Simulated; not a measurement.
Geometry relaxation of Hf2TiS3 (part 1 of 2)

Hf2TiS3 (R32, 6 atoms in the cell), computed with DFT PBE, scalar-relativistic, plane waves, PAW, no spin polarisation.

The structure derives from a Materials Project entry. It belongs to a series of runs on one base structure; here: 1 of 3 Hf sites taken by Ti, cell and atoms relaxed.

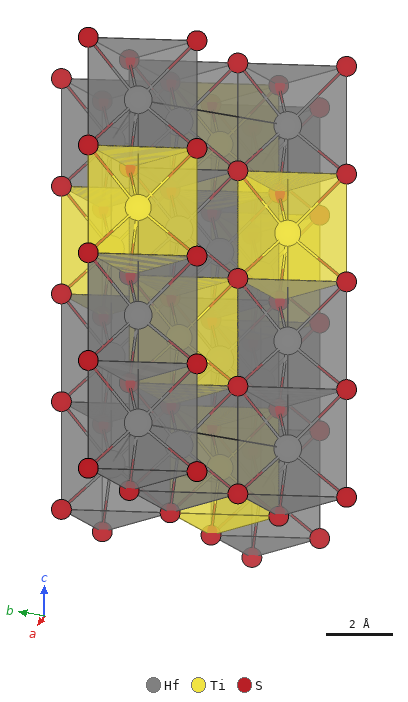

**Figure 1.** The structure as given in the input (polyhedral view of the cell 3 times as large as that of the calculation, set on its symmetry axes, seen at an oblique angle; polyhedra are completed across the faces of the cell).

Key numbers

```csv
quantity,value
outcome,converged
space group (tolerance 0.01 Å),R32 (155)
electrons treated,82
free energy,−36657.4532 eV
Fermi energy,16.756 eV
gap on the k-point mesh,none (metallic)
pressure,0.00 GPa
final volume,99.42 Å³
largest force (length of the vector) at the end,0.001 eV/Å
final cell,"a = 4.769 Å, b = 4.769 Å, c = 4.769 Å, α = 75.36°, β = 75.36°, γ = 75.36°"
hardware,"1 thread of Intel Xeon (Sapphire Rapids), 32 GiB of memory available, shared host"
wall time,6 min
peak memory,0.92 GiB
```

Spin–orbit coupling is left out, which matters for Hf.

Input
```yaml
crystal:
  lattice:
    - [-1.6774921533, 2.9055016387, -3.3738635561]
    - [3.3549843065, 0.0, -3.3738635561]
    - [-1.6774921532, -2.9055016387, -3.3738635561]
  atoms:
    - { symbol: Hf, position: [0.0, 0.0, 0.0] }
    - { symbol: Hf, position: [0.6666666667, 0.6666666667, 0.6666666667] }
    - { symbol: Ti, position: [0.3333333333, 0.3333333333, 0.3333333333] }
    - { symbol: S, position: [0.5, 0.8333333333, 0.1666666667] }
    - { symbol: S, position: [0.1666666667, 0.5, 0.8333333333] }
    - { symbol: S, position: [0.8333333333, 0.1666666667, 0.5] }
basis:
  ecutwfc: 420
kpoints:
  mp_grid: { grid: [12, 12, 12] }
hamiltonian:
  xc: pbe
scf:
  occupations: { method: gaussian, width: 0.1 }
output:
  forces: true
  stress: true
  eigenvalues: true
relax:
  adjacent_minimum: "off"
  f_tol: 0.015
  max_steps: 60
  cell: { stress_tol: 0.15 }
```

Launch command:
```bash
dft run input.yaml --threads 1 --pin off --max-ram 2560MiB --backend cpu --events-out ev --progress --plain --runs-dir out
```

What the program printed
```
Engine: dft, x86_64-unknown-linux-gnu
Pseudopotentials: kind: paw
Pseudopotential: Hf, paw, valence charge 26, recommended cutoff 420 eV (normal), Hf.paw
Pseudopotential: Ti, paw, valence charge 12, recommended cutoff 420 eV (normal), Ti.paw
Pseudopotential: S, paw, valence charge 6, recommended cutoff 420 eV (normal), S.paw
Functional definition: PBE
  parameter kappa = 0.804
  parameter beta = 0.06672455060314922
  exchange = pbe_x(kappa = kappa, mu = beta*pi^2/3)
  correlation = pbe_c(beta = beta)
Crystal: 6 atoms, lattice volume = 98.664 Å³
Basis set: ecut = 420 eV, 1913 PW (Γ), exchange–correlation on 64×64×64 points (8 copies of the dense FFT grid, shifted against one another)
Bands: 50, of which v1, the nominal top of the filled ones, is band 41 counted from 1 (40 counted from 0)
Symmetry: 6 space group operations
Space group: R32 (ITA 155), of the structure as read, at distance tolerance 4.6e-5 Å
k-points: 189 of 1728 (time reversal used)
Non-local potential: Hf, projectors of the file, l = 0: 3, l = 1: 2, l = 2: 2, l = 3: 3
Non-local potential: Ti, projectors of the file, l = 0: 3, l = 1: 2, l = 2: 3, l = 3: 1
Non-local potential: S, projectors of the file, l = 0: 2, l = 1: 2, l = 2: 2
PAW form: soft (Blöchl's): semilocal exchange-correlation on the pseudo side does not see the compensation charge
PAW one-centre angular grid: Hf, 590 points (default); XC on 64 Gauss nodes
PAW one-centre angular grid: Ti, 590 points (default); XC on 64 Gauss nodes
PAW one-centre angular grid: S, 110 points (default); XC on 64 Gauss nodes
Initial density: superposition of atomic densities (neutral atoms: chi_scale 0, normalization atom), corrected by the library's trained network
Initial wavefunctions: pseudopotential atomic-orbital guess
Functional: x = pbe(κ = 0.804, μ = 0.2195149727645171), c = pbe(β = 0.06672455060314922)
SCF iter   1: F=—  HF=-36657.457358 eV  |F-HF|=—  |Δ(HF+E_count)|=         —  Δρ=1.05e-2  dr2=1.78e-1  ethr=1.77e-3  ⟨swp⟩=5.7  Hψ=31969  notcnv=0
preconditioner: auto → Kerker (q_TF=auto, 2.645 Å⁻¹)  [metal: Δε(μ)=0.001 eV  Ē_g=11.408 eV  σ=0.100 eV  W_gap=0.00  n_scr=26 (ndim 8)  ℏωp=28.5 eV  f_vac=0.000  D(μ)=0.61/eV (n_scr^D=0)]
SCF iter   2: F=—  HF=-36657.444045 eV  |F-HF|=—  |Δ(HF+E_count)|=   1.33e-2  Δρ=5.92e-3  dr2=5.93e-2  ethr=2.17e-4  ⟨swp⟩=2.0  Hψ=11896  notcnv=0  defer=108
SCF iter   3: F=—  HF=-36657.439393 eV  |F-HF|=—  |Δ(HF+E_count)|=   4.65e-3  Δρ=9.29e-4  dr2=8.99e-4  ethr=7.24e-5  ⟨swp⟩=2.0  Hψ=10259  notcnv=0  defer=108
SCF iter   4: F=—  HF=-36657.439117 eV  |F-HF|=—  |Δ(HF+E_count)|=   2.76e-4  Δρ=5.40e-4  dr2=3.17e-4  ethr=1.10e-6  ⟨swp⟩=2.0  Hψ=16580  notcnv=0  defer=108
SCF iter   5: F=—  HF=-36657.439022 eV  |F-HF|=—  |Δ(HF+E_count)|=   9.49e-5  Δρ=2.58e-4  dr2=8.60e-5  ethr=3.87e-7  ⟨swp⟩=2.0  Hψ=12483  notcnv=0  defer=108
SCF iter   6: F=—  HF=-36657.439060 eV  |F-HF|=—  |Δ(HF+E_count)|=   3.79e-5  Δρ=7.91e-5  dr2=1.04e-5  ethr=1.05e-7  ⟨swp⟩=3.0  Hψ=16762  notcnv=0  defer=462
SCF iter   7: F=—  HF=-36657.439058 eV  |F-HF|=—  |Δ(HF+E_count)|=   1.84e-6  Δρ=1.66e-5  dr2=4.72e-7  ethr=1.27e-8  ⟨swp⟩=2.0  Hψ=14182  notcnv=0  defer=477
SCF iter   8: F=-36657.439058 eV  HF=-36657.439058 eV  |F-HF|=7.52e-9  |Δ(HF+E_count)|=   4.92e-8  Δρ=3.84e-6  dr2=2.13e-8  ethr=1.22e-10  ⟨swp⟩=8.6  Hψ=40076  notcnv=0
SCF 1 converged in 8 iterations: F = -36657.439058 eV  dr2 = 2.13e-8
  greatest PAW one-centre occupation: 0.999 electrons in one spin orbital (limit 2), on the Ti atom at site 2 (counted from 0), in its partial waves of l = 0
relax step   1: F+E_penalty+E_count = -36657.43905803 eV  Δ(F+E_penalty+E_count) = +0.000e0 eV  max|allowed force component| = 2.885e-1 eV/Å  Δτ_max = 0.0000 Å  P = +1.307 GPa  Ω = 98.664 Å³  (8 SCF iters, dr2 threshold 1.00e-7 eV, accepted)
Crystal: 6 atoms, lattice volume = 100.151 Å³
Basis set: ecut = 420 eV, 1925 PW (Γ), exchange–correlation on 64×64×64 points (8 copies of the dense FFT grid, shifted against one another)
Initial density: handed on by an earlier stage of this run
Initial wavefunctions: those handed on with the density
iter 1 solved again at ethr=2.29e-5 eV; its pass at ethr=3.10e-3 eV (dr2=1.88e-2 eV) is discarded
SCF iter   1: F=—  HF=-36657.443927 eV  |F-HF|=—  |Δ(HF+E_count)|=         —  Δρ=4.71e-3  dr2=1.92e-2  ethr=2.29e-5  ⟨swp⟩=1.1  Hψ=43468  notcnv=0
preconditioner: auto → Kerker (q_TF=auto, 2.639 Å⁻¹)  [metal: Δε(μ)=0.003 eV  Ē_g=11.345 eV  σ=0.100 eV  W_gap=0.02  n_scr=26 (ndim 8)  ℏωp=28.3 eV  f_vac=0.000  D(μ)=0.59/eV (n_scr^D=0)]
SCF iter   2: F=—  HF=-36657.440821 eV  |F-HF|=—  |Δ(HF+E_count)|=   3.11e-3  Δρ=2.68e-3  dr2=7.05e-3  ethr=2.29e-5  ⟨swp⟩=1.0  Hψ=9450  notcnv=0
SCF iter   3: F=—  HF=-36657.439056 eV  |F-HF|=—  |Δ(HF+E_count)|=   1.77e-3  Δρ=3.36e-4  dr2=1.97e-4  ethr=8.60e-6  ⟨swp⟩=2.0  Hψ=15346  notcnv=0
SCF iter   4: F=—  HF=-36657.438900 eV  |F-HF|=—  |Δ(HF+E_count)|=   1.56e-4  Δρ=1.70e-4  dr2=2.86e-5  ethr=2.41e-7  ⟨swp⟩=2.0  Hψ=15868  notcnv=0
SCF iter   5: F=—  HF=-36657.438851 eV  |F-HF|=—  |Δ(HF+E_count)|=   4.86e-5  Δρ=8.66e-5  dr2=5.58e-6  ethr=3.48e-8  ⟨swp⟩=2.0  Hψ=17206  notcnv=0
SCF iter   6: F=-36657.438852 eV  HF=-36657.438852 eV  |F-HF|=1.33e-7  |Δ(HF+E_count)|=   8.49e-7  Δρ=1.86e-5  dr2=4.59e-7  ethr=7.32e-10  ⟨swp⟩=4.1  Hψ=41094  notcnv=0
SCF 2 converged in 6 iterations: F = -36657.438852 eV  dr2 = 4.59e-7
relax step   2: F+E_penalty+E_count = -36657.43885206 eV  Δ(F+E_penalty+E_count) = +2.060e-4 eV  max|allowed force component| = 1.853e-1 eV/Å  Δτ_max = 0.0505 Å  P = -1.087 GPa  Ω = 100.151 Å³  energy of the carried Pulay correction = -2.892e-4 eV  (6 SCF iters, dr2 threshold 6.00e-7 eV, accepted)
Crystal: 6 atoms, lattice volume = 99.403 Å³
iter 1 solved again at ethr=9.56e-6 eV; its pass at ethr=3.10e-3 eV (dr2=7.84e-3 eV) is discarded
SCF iter   1: F=—  HF=-36657.455234 eV  |F-HF|=—  |Δ(HF+E_count)|=         —  Δρ=2.70e-3  dr2=7.20e-3  ethr=9.56e-6  ⟨swp⟩=2.1  Hψ=41812  notcnv=0
preconditioner: auto → Kerker (q_TF=auto, 2.642 Å⁻¹)  [metal: Δε(μ)=0.008 eV  Ē_g=11.348 eV  σ=0.100 eV  W_gap=0.05  n_scr=26 (ndim 8)  ℏωp=28.4 eV  f_vac=0.000  D(μ)=0.59/eV (n_scr^D=0)]
SCF iter   2: F=—  HF=-36657.453944 eV  |F-HF|=—  |Δ(HF+E_count)|=   1.29e-3  Δρ=1.52e-3  dr2=2.63e-3  ethr=8.78e-6  ⟨swp⟩=1.0  Hψ=9451  notcnv=0
SCF iter   3: F=—  HF=-36657.453134 eV  |F-HF|=—  |Δ(HF+E_count)|=   8.10e-4  Δρ=2.22e-4  dr2=1.18e-4  ethr=3.20e-6  ⟨swp⟩=2.0  Hψ=14494  notcnv=0
SCF iter   4: F=—  HF=-36657.453039 eV  |F-HF|=—  |Δ(HF+E_count)|=   9.53e-5  Δρ=1.14e-4  dr2=1.04e-5  ethr=1.44e-7  ⟨swp⟩=2.0  Hψ=15478  notcnv=0
SCF iter   5: F=—  HF=-36657.453020 eV  |F-HF|=—  |Δ(HF+E_count)|=   1.89e-5  Δρ=6.75e-5  dr2=2.41e-6  ethr=1.26e-8  ⟨swp⟩=2.0  Hψ=17206  notcnv=0
SCF iter   6: F=-36657.453020 eV  HF=-36657.453020 eV  |F-HF|=6.35e-8  |Δ(HF+E_count)|=   2.54e-7  Δρ=1.36e-5  dr2=2.26e-7  ethr=7.32e-10  ⟨swp⟩=5.9  Hψ=39581  notcnv=0
SCF 3 converged in 6 iterations: F = -36657.453020 eV  dr2 = 2.26e-7
relax step   3: F+E_penalty+E_count = -36657.45302023 eV  Δ(F+E_penalty+E_count) = -1.417e-2 eV  max|allowed force component| = 6.971e-3 eV/Å  Δτ_max = 0.0228 Å  P = -0.005 GPa  Ω = 99.403 Å³  energy of the carried Pulay correction = -1.443e-4 eV  (6 SCF iters, dr2 threshold 6.00e-7 eV, accepted)
Crystal: 6 atoms, lattice volume = 99.421 Å³
iter 1 solved again at ethr=7.78e-8 eV; its pass at ethr=3.10e-3 eV (dr2=6.38e-5 eV) is discarded
SCF iter   1: F=—  HF=-36657.453190 eV  |F-HF|=—  |Δ(HF+E_count)|=         —  Δρ=2.09e-4  dr2=6.23e-5  ethr=7.78e-8  ⟨swp⟩=2.7  Hψ=41464  notcnv=0
preconditioner: auto → Kerker (q_TF=auto, 2.642 Å⁻¹)  [metal: Δε(μ)=0.007 eV  Ē_g=11.351 eV  σ=0.100 eV  W_gap=0.04  n_scr=26 (ndim 8)  ℏωp=28.4 eV  f_vac=0.000  D(μ)=0.59/eV (n_scr^D=0)]
SCF iter   2: F=—  HF=-36657.453106 eV  |F-HF|=—  |Δ(HF+E_count)|=   8.35e-5  Δρ=1.16e-4  dr2=2.14e-5  ethr=7.60e-8  ⟨swp⟩=1.0  Hψ=9450  notcnv=0
SCF iter   3: F=—  HF=-36657.453101 eV  |F-HF|=—  |Δ(HF+E_count)|=   5.46e-6  Δρ=1.98e-5  dr2=7.50e-7  ethr=2.61e-8  ⟨swp⟩=2.0  Hψ=11697  notcnv=0
SCF iter   4: F=—  HF=-36657.453100 eV  |F-HF|=—  |Δ(HF+E_count)|=   1.96e-7  Δρ=8.45e-6  dr2=5.90e-8  ethr=9.14e-10  ⟨swp⟩=2.0  Hψ=15516  notcnv=0
iter 5 did not close the SCF: its close was put off for the readings that it lacked (scf_convergence_deferred on its scf_iter line)
SCF iter   5: F=-36657.453100 eV  HF=-36657.453100 eV  |F-HF|=1.95e-8  |Δ(HF+E_count)|=   8.23e-8  Δρ=4.40e-6  dr2=1.95e-8  ethr=7.20e-11  ⟨swp⟩=2.0  Hψ=17205  notcnv=0
SCF iter   6: F=-36657.453100 eV  HF=-36657.453100 eV  |F-HF|=9.46e-11  |Δ(HF+E_count)|=   1.52e-9  Δρ=1.13e-6  dr2=7.96e-10  ethr=2.38e-11  ⟨swp⟩=2.4  Hψ=30992  notcnv=0
SCF 4 converged in 6 iterations: F = -36657.453100 eV  dr2 = 7.96e-10
relax step   4: F+E_penalty+E_count = -36657.45310040 eV  Δ(F+E_penalty+E_count) = -8.017e-5 eV  max|allowed force component| = 5.619e-4 eV/Å  Δτ_max = 0.0010 Å  P = +0.000 GPa  Ω = 99.421 Å³  energy of the carried Pulay correction = -1.477e-4 eV  (6 SCF iters, dr2 threshold 6.41e-8 eV, accepted)
Initial wavefunctions: pseudopotential atomic-orbital guess (no wavefunctions were taken with the density)
iter 1 solved again at ethr=1.57e-7 eV; its pass at ethr=3.10e-3 eV (dr2=1.29e-4 eV) is discarded
SCF iter   1: F=—  HF=-36657.453303 eV  |F-HF|=—  |Δ(HF+E_count)|=         —  Δρ=4.39e-5  dr2=4.69e-8  ethr=1.57e-7  ⟨swp⟩=3.0  Hψ=56104  notcnv=0
eigensolver tolerance schedule: the retry pair's looser diagonalisation over-reported the residual by 2741.78 of it (diagonalisation noise at 0.16 of the residual, at the tolerance the schedule requests for it); recorded, not acted on — ethr = c·dr2/N_el stays at c = 1.0e-1
preconditioner: auto → Kerker (q_TF=auto, 2.642 Å⁻¹)  [metal: Δε(μ)=0.007 eV  Ē_g=11.352 eV  σ=0.100 eV  W_gap=0.04  n_scr=26 (ndim 8)  ℏωp=28.4 eV  f_vac=0.000  D(μ)=0.59/eV (n_scr^D=0)]
SCF iter   2: F=—  HF=-36657.453242 eV  |F-HF|=—  |Δ(HF+E_count)|=   6.15e-5  Δρ=2.25e-5  dr2=2.33e-8  ethr=5.72e-11  ⟨swp⟩=2.6  Hψ=18164  notcnv=0
SCF iter   3: F=—  HF=-36657.453243 eV  |F-HF|=—  |Δ(HF+E_count)|=   1.45e-6  Δρ=1.21e-5  dr2=5.53e-9  ethr=2.84e-11  ⟨swp⟩=2.0  Hψ=14009  notcnv=0
SCF iter   4: F=—  HF=-36657.453244 eV  |F-HF|=—  |Δ(HF+E_count)|=   4.83e-7  Δρ=5.24e-6  dr2=1.01e-9  ethr=6.74e-12  ⟨swp⟩=2.3  Hψ=14662  notcnv=0
iter 5 did not close the SCF: its close was put off for the readings that it lacked (scf_convergence_deferred on its scf_iter line)
SCF iter   5: F=-36657.453244 eV  HF=-36657.453244 eV  |F-HF|=6.10e-9  |Δ(HF+E_count)|=   1.05e-7  Δρ=1.23e-6  dr2=5.96e-11  ethr=1.23e-12  ⟨swp⟩=3.0  Hψ=17166  notcnv=0
SCF iter   6: F=-36657.453244 eV  HF=-36657.453244 eV  |F-HF|=1.16e-10  |Δ(HF+E_count)|=   6.01e-9  Δρ=1.65e-7  dr2=2.21e-12  ethr=1.00e-12  ⟨swp⟩=2.0  Hψ=27444  notcnv=0
SCF 5 converged in 6 iterations: F = -36657.453244 eV  dr2 = 2.21e-12
relax step   5: F+E_penalty+E_count = -36657.45324400 eV  Δ(F+E_penalty+E_count) = -1.436e-4 eV  max|allowed force component| = 5.728e-4 eV/Å  Δτ_max = 0.0000 Å  P = +0.000 GPa  Ω = 99.421 Å³  stress off target by 6.09e-3 GPa  SCF on the basis re-selected at this cell (its energy is not comparable with the rows above)  (6 SCF iters)
```

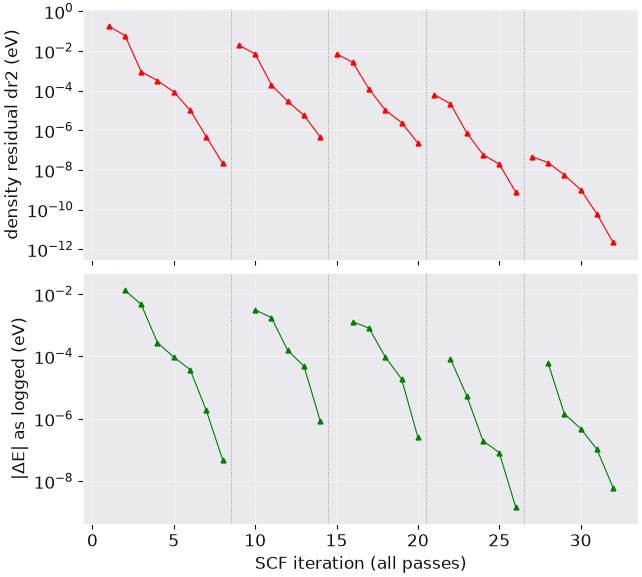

**Figure 2.** Convergence of the self-consistent field: density residual dr2 and size of the energy change against the SCF iteration. The dotted lines part the SCF passes of the relaxation: geometry steps, rejected trials and re-solves on a re-selected basis. The 5 passes take 6 to 8 iterations each, 32 in all.
